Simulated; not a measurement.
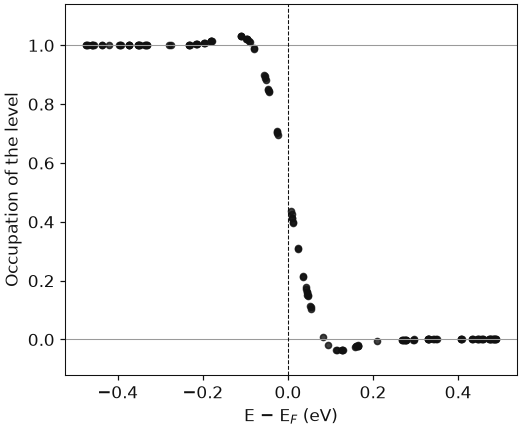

Occupations of the one-electron levels of the k mesh against their energy, from a run on YSi₂Ir₂, space group I4/mmm (No. 139), 5 atoms in the cell, with the program.

**Name the smearing function and its width.**

Methfessel-Paxton smearing with a width of 0.1 eV. The occupations overshoot on both sides, up to 1.033 below the Fermi level and down to −0.035 above it; for the first-order scheme these extremes (±0.035) lie 1.22 widths, here 0.12 eV, from the Fermi level.

The run behind this (5 atoms in its input) took 2.2 min on one thread of Arm Neoverse V2. The host was shared with other jobs. The program was a development build.
